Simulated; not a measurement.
# W_C in C (Fd-3m), charge 0, part 2 of 2

Wanted: the geometry of W_C at charge 0 in C (Fd-3m), and the states that it brings. We take a cell of 128 host atoms with 1 C taken out and 1 W put in.

Plane-wave PAW DFT, PBEsol; relaxation and single points of a defect supercell.

So far: The structure; Relaxation, PBEsol.

### 3. Single point on the relaxed structure

Level of this step: plane-wave PAW DFT, PBEsol; single point of a neutral defect supercell on the structure relaxed with PBEsol; PAW set soft_1.

Defect states can disperse in a cell of this size, so the energy is taken again at a 2×2×2 shifted mesh, on the relaxed structure. This run also reports how far each state near the gap is spread, and the spin density at the nuclei.

The sampling is now a 2×2×2 shifted mesh.

Input file q0_M2.point/input.yaml:

```yaml
crystal:
  checkpoint: "../q0_M2.relax.run"
  host: checkpoint
basis:
  ecutwfc: 420
  xc_grid: 2
hamiltonian:
  xc: pbesol
  pseudopotentials: { kind: paw, paw: { folder: soft_1 }, xc_functional: pbe }
kpoints:
  mp_grid: { grid: [2, 2, 2], shift: [0.5, 0.5, 0.5] }
magnetization:
  spin_polarized: true
  initial_magnetization: 2
  spin_locking: { lock_magnetization: hard }
scf:
  occupations: { method: fermi_dirac, width: 0.01 }
  max_iter: 100
output:
  forces: true
  eigenvalues: true
  charged_corrections:
    epsilon: 5.87
    static_epsilon: 5.87
    defect_position: [0.5, 0.5, 0.5]
  eigenstates: { localisation: true }
  populations: true
  efg: {}
  band_densities: [{ bands: [v1, v1] }, { bands: [c1, c1] }]
  write_density: true
  write_potential: true
  volumetric_format: npy
checkpoint:
  read: "../q0_M2.relax.run"
  write: "../q0_M2.point.run"
  compress: false
  write_wavefunctions: false
  write_every: 100000
```

Started as:

```sh
> dft run input.yaml --threads 4 --pin off --max-ram 7536MiB --backend cpu --events-out ev --progress --plain --runs-dir out
```

Numbers of over 12 decimals in the logs are rounded to 6 here.

The log of the run:

```text
[...]
Warning: at least one further symmetry operation maps every atom of the structure, as the run holds it, onto an atom to within 3.81e-5 (fractional), and is not used: no operation is sought that the atoms, as the run holds them, miss by more than 2.00e-5, [...]
crystal.checkpoint: the structure is that of <dir>, a `relax` run, at its step 6: its result, under pbesol at a charge of 0 e; 128 atoms read, 0 with a starting moment; crystal.structure_sha256 for this input is
W: output.efg is read without spin–orbit coupling, which moves field gradients at and beside such atoms by some per cent and up to a factor of two; PAW files take it under magnetization.noncollinear and magnetization.spin_orbit
[...]
Crystal: 128 atoms, lattice volume = 718.100 Å³
Basis set: ecut = 420 eV, 14163 PW (Γ), exchange–correlation on 144×144×144 points (8 copies of the dense FFT grid, shifted against one another)
Bands: 390, of which v1, the nominal top of the filled ones, is band 261 counted from 1 (260 counted from 0)
Symmetry: 1 space group operations
[...]
k-points: 4 of 8 (time reversal used)
[...]
Stability of the state it starts from, as read at its close in the collinear treatment: not read negative (Ritz values of 1 − χ₀K, real part plus size of imaginary part, from 0.93 to 1.1, by its mixing steps under no symmetry); [...]
Starting moments: Σ|m| = 2 μB on 128 of 128 sites; this step starts from the density that it was given
[...]
iter 1 solved again at ethr=5.63e-6 eV; its pass at ethr=3.10e-3 eV (dr2=2.94e-2 eV) is discarded
[...]
SCF iter   6: F=-41570.463791 eV  HF=-41570.463791 eV  |F-HF|=1.64e-8  |Δ(HF+E_count)|=   2.46e-7  Δρ=1.62e-6 (↑1.58e-6 ↓1.62e-6)  dr2=5.95e-8  dr2_m=6.76e-10  M=2.000 μB ∫|m|=2.164 μB  ethr=1.92e-11  ⟨swp⟩=11.8  Hψ=20304  notcnv=0
SCF 1 converged in 6 iterations: F = -41570.463791 eV  dr2 = 5.95e-8
[...]
SCF converged after 6 iterations
[...]
Magnetization: 2.0000 μB (262.0000 up, 260.0000 down)
Absolute magnetization: 2.1654 μB (∫|ρ↑−ρ↓|, with the PAW one-centre terms)
[...]
Per-site moments (μB) at R_I (Å): [(-1.791551439863891e-6, 0.634204), (-3.9033299488322295e-5, 0.633977), (4.824689020833289e-5, 0.633689), [... 125 left out ...]
Free energy (F): -41570.463791 eV
[...]
Internal energy: -41570.463791 eV  (E = F + TS)
E sigma→0 (E₀):  -41570.463791 eV
Fermi energy:    16.161809 (↑ 16.869338, ↓ 15.178910) eV
[...]
--- Forces (eV/Å), atoms counted from 1 ---
  atom   1  C      0.03406197     0.03242588     0.03129178
  atom   2  C     -0.03507064    -0.03324257    -0.03175547
  [... 51 atoms left out ...]
  atom  54  C     -0.22902061     0.01319527     0.01728899
  [... 6 atoms left out ...]
  atom  61  C      0.18091549    -0.07477663    -0.10451764
  [... 16 atoms left out ...]
  atom  78  C      0.01513424    -0.23417668     0.01243567
  [... 5 atoms left out ...]
  atom  84  C      0.01469846     0.01560485    -0.22826576
  atom  85  W      0.18950720     0.19048061     0.19023808
  atom  86  C     -0.09038033    -0.08449446    -0.09064331
  atom  87  C      0.04980756     0.04964864    -0.01418433
  [... 3 atoms left out ...]
  atom  91  C     -0.10558793    -0.08079233     0.18398238
  [... 1 atom left out ...]
  atom  93  C      0.05102029    -0.01578348     0.05058201
  [... 23 atoms left out ...]
  atom 117  C     -0.01061916     0.04929470     0.05079154
  [... 11 atoms left out ...]
  max |Σ_I F_I| component: 9.81e-5 eV/Å
--- PAW observables at the nuclei: V_zz in 10²¹ V/m², potentials from the cell's mean, atoms counted from 1 ---
  [... 106 lines on atoms farther from the defect left out ...]
  atom  54  C  V_zz =    -4.052284   η = 0.0203   by run symmetry: allowed
            electrostatic potential = -421.424723 V   contact ρ = 860.068268 e/Å³   contact ρ_s (e/Å³): all electrons -0.121523, valence -0.145062
  [... 12 lines on atoms farther from the defect left out ...]
  atom  61  C  V_zz =    -0.567822   η = 0.0586   by run symmetry: allowed
[...]
atom  78  C  V_zz =    -4.052740   η = 0.0208   by run symmetry: allowed
[...]
atom  84  C  V_zz =    -4.052277   η = 0.0202   by run symmetry: allowed
[...]
atom  85  W  V_zz =    +1.180883   η = 0.0164   by run symmetry: allowed
[...]
atom  86  C  V_zz =    -3.930556   η = 0.0005   by run symmetry: allowed
[...]
atom  87  C  V_zz =    -0.555548   η = 0.0360   by run symmetry: allowed
[...]
atom  91  C  V_zz =    -0.567169   η = 0.0585   by run symmetry: allowed
[...]
atom  93  C  V_zz =    -0.555802   η = 0.0367   by run symmetry: allowed
[...]
atom 117  C  V_zz =    -0.555224   η = 0.0349   by run symmetry: allowed
[...]
--- Band table (eV; the first three rows and the last of 8) ---
[...]
[... further k-points left out ...]
--- Löwdin populations: 128 sites ---
  site symbol       q [e]    m [muB]
     0      C      3.9872     0.0000
     1      C      3.9875    -0.0001
  [... 51 atoms left out ...]
    53      C      4.1366    -0.0279
  [... 6 atoms left out ...]
    60      C      3.9966     0.0276
  [... 16 atoms left out ...]
    77      C      4.1366    -0.0279
  [... 5 atoms left out ...]
    83      C      4.1367    -0.0279
    84      W     13.2228     1.6550
    85      C      4.1409    -0.0291
    86      C      3.9953     0.0287
  [... 3 atoms left out ...]
    90      C      3.9966     0.0276
  [... 1 atom left out ...]
    92      C      3.9953     0.0287
  [... 23 atoms left out ...]
   116      C      3.9953     0.0287
  [... 11 atoms left out ...]
  spilling = 0.003283 (of n_electrons = 522.000000)
--- Band densities, each state counted as filled ---
  window                                       electrons  max residual (eV)  cut levels
  bands: [v1, v1]                    1.000000 + 1.000000             1.9e-4           2
  bands: [c1, c1]                    1.000000 + 1.000000             1.9e-4           2
```

The job ended after 3.6 min (4 threads of Arm Neoverse V2, shared host; peak memory 5.6 GiB).

The column dr2 measures how far the density is from self-consistency, as an energy; F and HF (Harris–Foulkes) agree once it is small.

Under PBEsol at a 2×2×2 shifted mesh the largest force component on this structure is 0.23 eV/Å, so it isn't at rest in these settings.

From eigenstates.tsv, first k-point; energies on the run's zero. The participation number counts the atoms that a state is spread over, of 128; bands count from 0.

```csv
spin,band,energy (eV),occupation,participation,largest share on,share
down,254,12.896,1.00,54.7,C86,0.09
down,255,13.114,1.00,22.8,W85,0.13
down,256,13.114,1.00,22.8,C54,0.13
down,257,13.404,1.00,22.8,C86,0.15
down,258,13.710,1.00,86.9,W85,0.06
down,259,13.710,1.00,86.8,W85,0.06
down,260,16.647,0.00,3.9,W85,0.50
down,261,16.648,0.00,3.9,W85,0.50
down,262,18.323,0.00,87.2,W85,0.05
down,263,18.323,0.00,87.3,W85,0.05
down,264,18.344,0.00,64.2,W85,0.07
up,256,12.998,1.00,23.2,W85,0.14
up,257,13.307,1.00,38.4,C86,0.10
up,258,13.665,1.00,109.0,W85,0.04
up,259,13.665,1.00,109.0,W85,0.04
up,260,15.477,1.00,3.4,W85,0.54
up,261,15.478,1.00,3.4,W85,0.54
up,262,18.254,0.00,42.2,W85,0.10
up,263,18.256,0.00,67.9,W85,0.07
up,264,18.257,0.00,67.6,W85,0.07
up,265,18.434,0.00,115.9,C61,0.02
up,266,18.434,0.00,115.9,C117,0.02
```

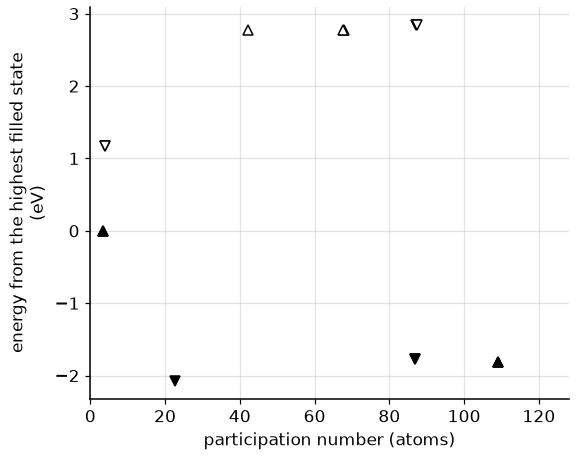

States next to the filling edge at the first k-point: energy against spread. Filled marks are occupied, open marks empty; triangles up and down are the spins.

Under PBEsol at the first k-point of a 2×2×2 shifted mesh, the highest filled state is spin up, spread over 3 of 128 atoms, and the lowest empty one, 1.17 eV above it, is spin down, spread over 4 of 128 atoms.

Löwdin populations of the atoms near the centre, and their excess over far atoms of the same element, which can also hold differences between inequivalent host sites (the log counts sites from 0):

```csv
atom,distance from the centre (Å),electrons,excess
W85,0.02,13.223,-
C86,1.84,4.141,0.153
C54,1.86,4.137,0.149
C84,1.86,4.137,0.149
C78,1.87,4.137,0.149
C93,2.57,3.995,0.008
C61,2.57,3.997,0.009
C91,2.57,3.997,0.009
```

The largest moments in the atoms' spheres: W85 0.60, C77 0.02, C83 0.02, C53 0.02, C87 0.02, C117 0.02 μB.

Contact couplings A = (2/3) μ0 ge μB gN μN ρs / (2S h), for each element's most abundant magnetic isotope:

```csv
atom,isotope,distance from the centre (Å),contact spin density (e/Å³),A (MHz)
W85,183W,0.02,-2.88,-40.2
C83,13C,2.58,0.321,26.8
C53,13C,2.58,0.321,26.8
C77,13C,2.58,0.321,26.8
C87,13C,2.57,0.318,26.5
C93,13C,2.57,0.318,26.5
C117,13C,2.57,0.318,26.5
C91,13C,2.57,0.295,24.6
C79,13C,2.58,0.295,24.6
C55,13C,2.57,0.295,24.6
```

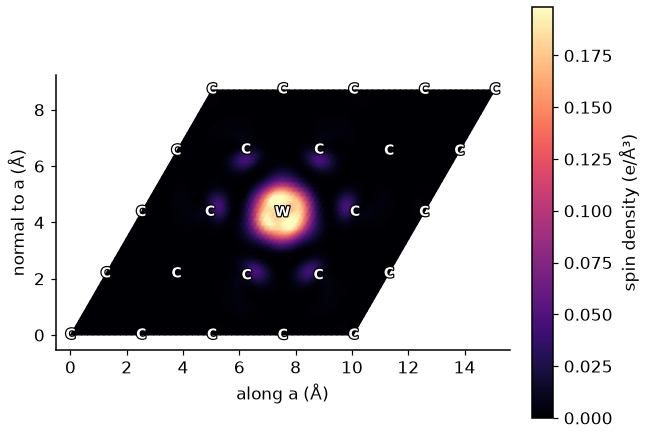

Spin density in the ac plane at fractional y = 0.500, through the centre, with atoms of C and W within 0.45 Å of it.

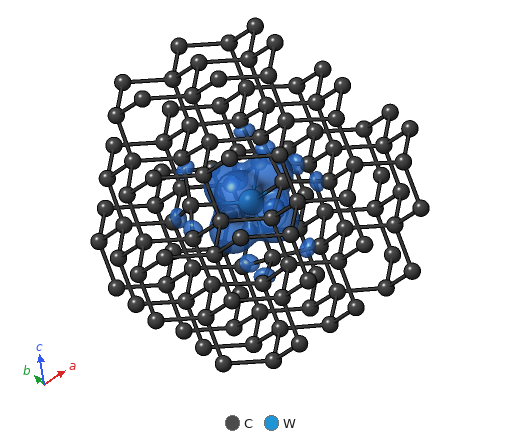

Surface of spin density = 0.034 e/Å³, which holds about 70 % of the integral of its size. Atoms within 5.5 Å of the centre are drawn.

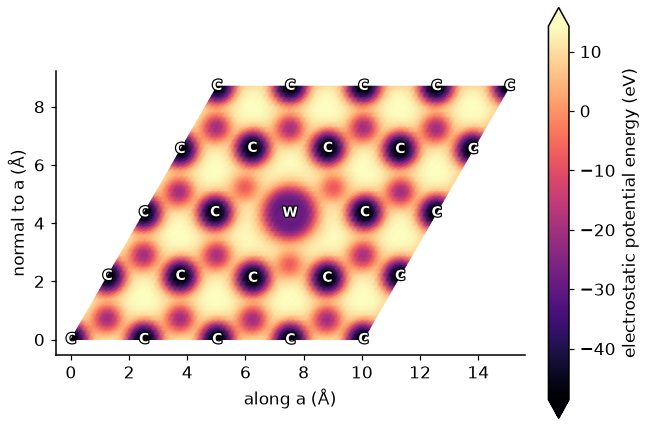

Electrostatic potential energy in the ac plane at fractional y = 0.500, through the centre, with atoms of C and W within 0.45 Å of it. With pseudopotentials it is smooth inside the atoms' cores, unlike the true potential.

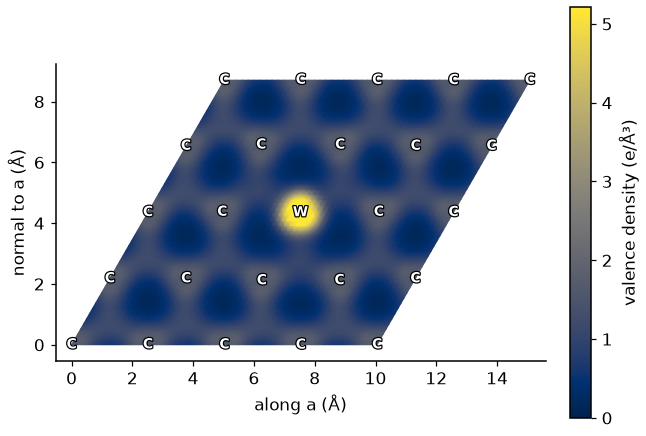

Valence density in the ac plane at fractional y = 0.500, through the centre, with atoms of C and W within 0.45 Å of it. It is the smooth field of the valence electrons, not physical close to the nuclei.

### 4. Results

| Item | Value |
| --- | --- |
| charge | 0 |
| total moment | 2.00 μB, locked in the input |
| energy gained in the first finished relaxation of this state as set up | 23.00 eV, from the randomly displaced start |
| largest displacement from the ideal sites | 0.33 Å |
| neighbours of W85 | C 1.86, C 1.86, C 1.86, C 1.87, C 2.56, C 2.56, C 2.56, C 2.58, C 2.58, C 2.58, C 2.58, C 2.58, C 2.58, C 2.59 Å |
| move of W85 off its site | 0.02 Å |
| highest filled state at the first k-point | spin up, spread over 3 of 128 atoms |
| lowest empty state at the first k-point | 1.17 eV above it, spin down, spread over 4 of 128 atoms |

What this shows: At charge 0 the cell relaxes by 23.00 eV from its start (a figure that depends in part on that start) in its first finished relaxation; after the last one (PBEsol) atoms stand up to 0.33 Å from the ideal sites; at the first k-point the highest filled state is spread over 3 of 128 atoms and the lowest empty one lies 1.17 eV above it. place-levels (PBEsol) holds charge 0 at 2 μB (lowest) and 0 μB (0.44 eV over the lowest), and puts (+1/0) at 0.80 eV and (0/−1) at 3.37 eV above the valence top, with a gap of 4.02 eV. The energy fell by 23.004 eV from the randomly displaced start; against the sites as typed, C78 ends farthest off, by 0.33 Å, once the mean shift is taken out. Keep in mind: PBEsol makes the gap too small and tends to spread out bound carriers; spin–orbit coupling, which can matter with heavy atoms, is left out; force components of up to 0.23 eV/Å remain in a run at the final settings.

[Logs are printed without paths, hosts, clocks, repeated set-up lines and the standing remarks that a program may print on its own settings, such as how far it seeks lower states.]

[Hosts, paths, dates, database ids (printed as entryN), source tags and the programs' standing remarks are cut or masked in the printed files.]

[A defect's name tells the site on which it was built; relaxed atoms can leave that site.]

[For some hosts the program warned that the k-mesh of the response run may be too coarse for force constants and the static dielectric constant; such warnings are not shown here.]
